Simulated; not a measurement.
# LaOF seen along its three axes

LaOF in the tetragonal space group P4/nmm; a = 4.001 Å and c = 5.712 Å. Cell and atoms were relaxed with LDA.

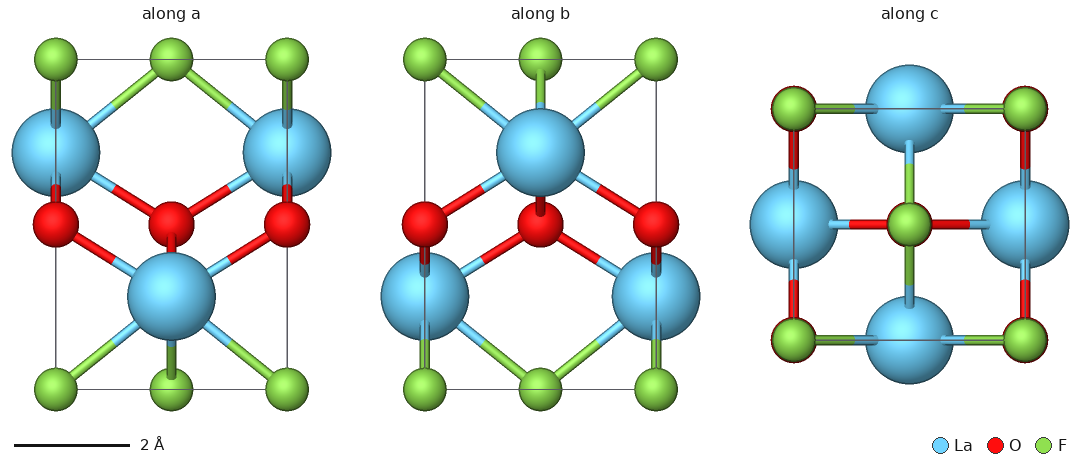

Down c the outline of the cell is a square, 4.00 Å on a side. The other two views show the cell's height c = 5.71 Å.

Atoms that lie behind one another merge in such a view: the 19 balls drawn show at 12 places down a, 12 places down b and 9 places down c.

Whether LaOF takes this structure at room conditions isn't tested here.

Run time: 7.2 s on 4 threads of Intel Xeon 6975P-C (Granite Rapids), shared host (cell relaxation, LDA, LaOF, 6 atoms, k-mesh 7×7×5, cutoff 420 eV).
